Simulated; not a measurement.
# Single-point calculation of Al2Au

Al2Au (3 atoms in the cell), computed with DFT PBEsol, scalar-relativistic, plane waves, PAW, no spin polarisation.

The structure derives from an entry of the Crystallography Open Database. Figures and captions count atoms from 1; the log counts them from 0 in places.

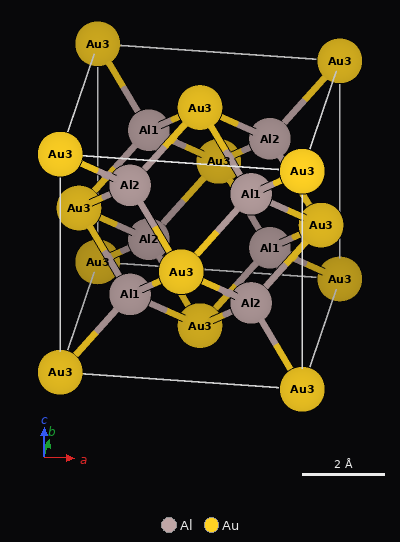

The structure as given in the input (ball-and-stick view of the cell 4 times as large as that of the calculation, set on its symmetry axes, seen at an oblique angle; atoms are numbered from 1 in the order of the input). An atom can appear more than once, as a periodic image.

## Key numbers

```csv
quantity,value
outcome,converged
space group (tolerance 0.01 Å),Fm-3m (225)
electrons treated,25
free energy,−14057.5490 eV
Fermi energy,11.002 eV
gap on the k-point mesh,none (metallic)
pressure,−0.87 GPa
largest force (length of the vector),under 0.001 eV/Å
hardware,"8 threads of AMD EPYC (Zen 3), 32 GiB of memory available, shared host"
wall time,0.86 s (CPU time 3.8 s)
peak memory,0.42 GiB
```

Spin–orbit coupling is left out, which matters for Au.

## Input
```yaml
crystal:
  lattice:
    - [0.0, 3.0099668506, 3.0099668506]
    - [3.0099668506, 0.0, 3.0099668506]
    - [3.0099668506, 3.0099668506, 0.0]
  atoms:
    - { symbol: Al, position: [0.25, 0.25, 0.25] }
    - { symbol: Al, position: [0.75, 0.75, 0.75] }
    - { symbol: Au, position: [0.0, 0.0, 0.0] }
basis:
  ecutwfc: 420
  ecutrho_ratio: 4
kpoints:
  mp_grid: { grid: [10, 10, 10] }
hamiltonian:
  xc: pbesol
scf:
  occupations: { method: gaussian, width: 0.05 }
output:
  forces: true
  stress: true
  eigenvalues: true
```

Launched with:
```bash
dft run input.yaml --threads 8 --pin off --max-ram 15360MiB --backend cpu --events-out ev --progress --plain --runs-dir out
```

## What the program printed
```
Engine: dft, x86_64-unknown-linux-gnu
Pseudopotentials: kind: paw
Pseudopotential: Al, paw, valence charge 3, recommended cutoff 420 eV (normal), Al.paw
Pseudopotential: Au, paw, valence charge 19, recommended cutoff 420 eV (normal), Au.paw
Functional definition: PBEsol
  exchange = pbesol_x
  correlation = pbesol_c
Crystal: 3 atoms, lattice volume = 54.540 Å³
Basis set: ecut = 420 eV, 1067 PW (Γ), exchange–correlation on 60×60×60 points (8 copies of the dense FFT grid, shifted against one another)
Bands: 17, of which v1, the nominal top of the filled ones, is band 13 counted from 1 (12 counted from 0)
Symmetry: 48 space group operations
Space group: Fm-3m (ITA 225), of the structure as read, at distance tolerance 3.8e-5 Å
k-points: 47 of 1000
Non-local potential: Al, projectors of the file, l = 0: 2, l = 1: 2, l = 2: 1
Non-local potential: Au, projectors of the file, l = 0: 3, l = 1: 2, l = 2: 2, l = 3: 1
PAW form: soft (Blöchl's): semilocal exchange-correlation on the pseudo side does not see the compensation charge
PAW frozen core: Al, regenerated for the run's functional, and the local potential with it (the file was generated under x = pbe(κ = 0.804, μ = 0.2195149727645171), c = pbe(β = 0.06672455060314922))
PAW frozen core: Au, regenerated for the run's functional, and the local potential with it (the file was generated under x = pbe(κ = 0.804, μ = 0.2195149727645171), c = pbe(β = 0.06672455060314922))
PAW one-centre angular grid: Al, 110 points (default); XC on 64 Gauss nodes
PAW one-centre angular grid: Au, 590 points (default); XC on 64 Gauss nodes
Initial density: superposition of atomic densities (neutral atoms: chi_scale 0, normalization atom), corrected by the library's trained network
Initial wavefunctions: pseudopotential atomic-orbital guess
Functional: x = pbesol(κ = 0.804, μ = 0.12345679012345678), c = pbesol(β = 0.046)
SCF iter   1: F=—  HF=-14057.548067 eV  |F-HF|=—  |Δ(HF+E_count)|=         —  Δρ=2.51e-3  dr2=3.15e-3  ethr=1.77e-3  ⟨swp⟩=5.6  Hψ=4121  notcnv=0
preconditioner: auto → none  [insulator: Δε(μ)=0.100 eV  Ē_g=9.376 eV  σ=0.050 eV  W_gap=0.83  n_scr=14 (ndim 8)  ℏωp=20.7 eV  f_vac=0.007  D(μ)=0.55/eV (n_scr^D=0)  ε∞_Penn≈5.9]
SCF iter   2: F=—  HF=-14057.548818 eV  |F-HF|=—  |Δ(HF+E_count)|=   7.51e-4  Δρ=1.16e-3  dr2=6.30e-4  ethr=1.26e-5  ⟨swp⟩=2.1  Hψ=1442  notcnv=0
SCF iter   3: F=—  HF=-14057.549008 eV  |F-HF|=—  |Δ(HF+E_count)|=   1.90e-4  Δρ=3.14e-4  dr2=5.62e-5  ethr=2.52e-6  ⟨swp⟩=2.3  Hψ=1116  notcnv=0
SCF iter   4: F=—  HF=-14057.548978 eV  |F-HF|=—  |Δ(HF+E_count)|=   2.97e-5  Δρ=2.63e-5  dr2=3.94e-7  ethr=2.25e-7  ⟨swp⟩=2.5  Hψ=1267  notcnv=0
iter 5 did not close the SCF: its close was put off for the readings that it lacked (scf_convergence_deferred on its scf_iter line)
SCF iter   5: F=-14057.548979 eV  HF=-14057.548979 eV  |F-HF|=1.75e-8  |Δ(HF+E_count)|=   1.45e-7  Δρ=7.18e-6  dr2=2.76e-8  ethr=1.58e-9  ⟨swp⟩=2.0  Hψ=1282  notcnv=0
SCF iter   6: F=-14057.548979 eV  HF=-14057.548979 eV  |F-HF|=1.64e-10  |Δ(HF+E_count)|=   2.31e-9  Δρ=1.23e-6  dr2=7.88e-10  ethr=1.10e-10  ⟨swp⟩=3.2  Hψ=3002  notcnv=0
SCF 1 converged in 6 iterations: F = -14057.548979 eV  dr2 = 7.88e-10
  greatest PAW one-centre occupation: 1.001 electrons in one spin orbital (limit 2), on the Au atom at site 2 (counted from 0), in its partial waves of l = 0
SCF converged after 6 iterations
Free energy (F): -14057.548979 eV
Harris-Foulkes:  -14057.548979 eV  (|F-HF|=1.64e-10)
Internal energy: -14057.548268 eV  (E = F + TS)
E sigma→0 (E₀):  -14057.548623 eV
Entropy (-TS):   -0.000711 eV (-0.237 meV/atom)
Fermi energy:    11.001712 eV
--- Per-component energies (eV) ---
  E_band       = -379.959139
  E_kinetic    = 649.892880
  E_local      = -2980.567316  (includes V_loc(G=0)·N_el)
  E_nonlocal   = 91.998295
  E_hartree    = 1280.463590
  E_xc         = -307.132194
  E_vxc        = -335.381031  (∫ρ·V_xc dr)
  E_paw        = -10472.175746  (= ΣΔE_a)
  E_vpaw       = -366.832140  (= ΣTr[D̂ρ^β])
  E_aug_tail   = 0.001382  (compensation charges beyond the density's cutoff)
  E_ewald      = -2320.376915
  E_core_change = 0.347757  (= ΣΔE_core)
  E_smearing   = -0.000711  (= −TS)
  E_closure    = 0.000000  (closes the sum)
  Σ components = -14057.548979   (vs F -14057.548979, Δ=0.00e0)
--- Forces (eV/Å), atoms counted from 1 ---
  atom   1  Al    -0.00000000    -0.00000000    -0.00000000
  atom   2  Al     0.00000000     0.00000000    -0.00000000
  atom   3  Au    -0.00000000     0.00000000     0.00000000
  max |Σ_I F_I| component: 1.39e-17 eV/Å
--- Stress (GPa, compression-positive) ---
       -0.866055       0.000000      -0.000000
        0.000000      -0.866055      -0.000000
       -0.000000      -0.000000      -0.866055
  P = ⅓ Tr σ = -0.8661 GPa (-8.661 kbar)
--- Band table (eV; the first three rows and the last of 47) ---
  k-point 0: bands = ["-96.1751", "-47.5204", "-47.5204", "-47.5204", "0.5184", "4.4671", "4.4671", "4.4671", "5.4186", "5.4186", "13.1979", "13.9271", "13.9271", "13.9271", "14.8949", "14.8949", "14.8949"]
  k-point 1: bands = ["-96.1751", "-47.5205", "-47.5205", "-47.5205", "0.6487", "4.4238", "4.4998", "4.4998", "5.4116", "5.4116", "12.0804", "13.4051", "13.4282", "13.4282", "15.4315", "15.4315", "16.0082"]
  k-point 2: bands = ["-96.1751", "-47.5208", "-47.5205", "-47.5205", "1.0289", "4.3232", "4.5793", "4.5793", "5.4066", "5.4066", "9.9806", "12.6937", "12.6937", "13.6161", "15.5324", "15.5324", "15.8137"]
  k-point 46: bands = ["-96.1751", "-47.5212", "-47.5210", "-47.5208", "3.9253", "4.1488", "4.4978", "5.0647", "5.2678", "5.8454", "6.5514", "7.4863", "8.8337", "14.2873", "15.1979", "15.9648", "17.3050"]
```

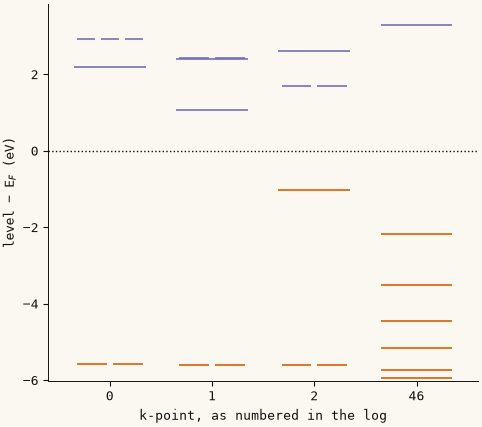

Kohn–Sham levels near the Fermi level (dotted) at the few k-points that the log prints; levels within 0.02 eV of each other stand side by side. The system is metallic on the full mesh.
